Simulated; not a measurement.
# Formation energy of P_F in BaF₂

P on an F site (P_F) in BaF₂ (Fm3̄m), in a supercell of 54 atoms. The total energies were computed with PBEsol. Formation energies are given with chemical potentials of the pure elements. For F that is the F-rich limit. Other conditions shift all charge states alike, by an amount that depends on the compounds of P too. The solid line is the lowest formation energy, dotted lines continue each charge state, and the slope is the charge.

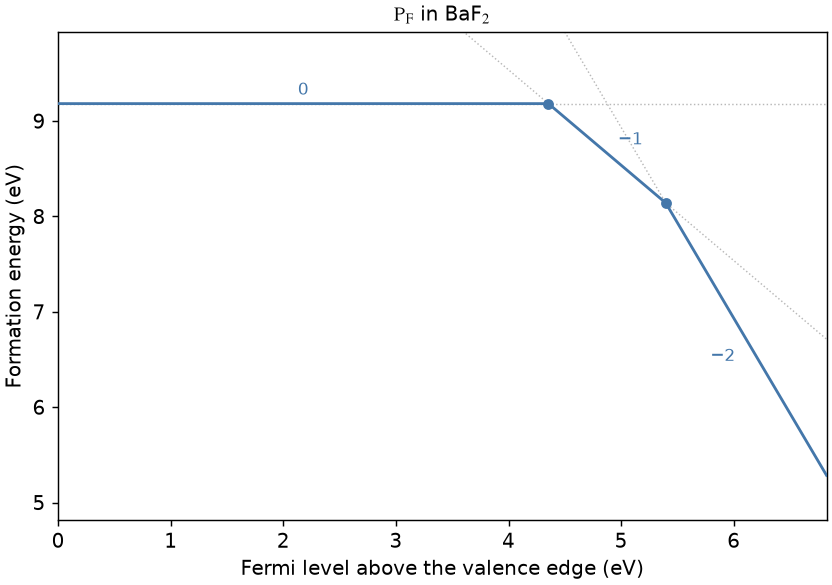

From the valence edge to the conduction edge the lowest charge state goes 0 → −1 → −2. The transition levels are ε(0/−1) = 4.35 eV and ε(−1/−2) = 5.40 eV, counted from the valence edge.

Charge states from 0 to −2 were run. Charged states carry corrections for the periodic images and the potential's zero, of up to 0.78 eV. The gap of 6.82 eV is that of PBEsol, which is as a rule too small; with a hybrid functional levels can move by an eV or more too. The chemical potential of P is that of the pure element; where a compound with the host's elements holds it more firmly, the true limit is lower, which raises all these energies alike and leaves the levels alone.

Measured cost of this study's runs, whether or not they are used above, all on 4 threads of Arm Neoverse V1, shared host:

| run | level | formula | atoms | charge | k-mesh | cutoff | runs | wall time |
| --- | --- | --- | --- | --- | --- | --- | --- | --- |
| relaxation of atoms | PBEsol | Ba18PF35 | 54 | -2 | 1×1×1 | 420 eV | 1 | 81 s |
| relaxation of atoms | PBEsol, spin-polarised | Ba18PF35 | 54 | -1 | 1×1×1 | 420 eV | 1 | 6 min |
| relaxation of atoms | PBEsol | Ba18PF35 | 54 | 0 | 1×1×1 | 420 eV | 1 | 2.8 min |
| relaxation of atoms | PBEsol, spin-polarised | Ba18PF35 | 54 | 0 | 1×1×1 | 420 eV | 1 | 6.5 min |
| relaxation of atoms and bands | PBEsol | BaF2 | 3 | 0 | 2×3×3 | 420 eV | 1 | 3 s |
| SCF, from a saved state | PBEsol | Ba18PF35 | 54 | -2 | 2×2×2 | 420 eV | 1 | 81 s |
| SCF, from a saved state | PBEsol | Ba18PF35 | 54 | 0 | 2×2×2 | 420 eV | 3 | 2.1 to 3.6 min each |
| SCF and fields at the nuclei, from a saved state | PBEsol, spin-polarised | Ba18PF35 | 54 | -1 | 2×2×2 | 420 eV | 1 | 3 min |
| SCF and fields at the nuclei, from a saved state | PBEsol, spin-polarised | Ba18PF35 | 54 | 0 | 2×2×2 | 420 eV | 1 | 3.2 min |
| SCF and bands | PBEsol | BaF2 | 3 | 0 | 4×6×6 | 420 eV | 1 | 3.2 s |
| place-levels (post-processing) | PBEsol | Ba18PF35 | 54 | 0 | – | – | 1 | 0.36 s |

Each time is that of one step. Some steps read the files of earlier runs, which need not all be listed here.
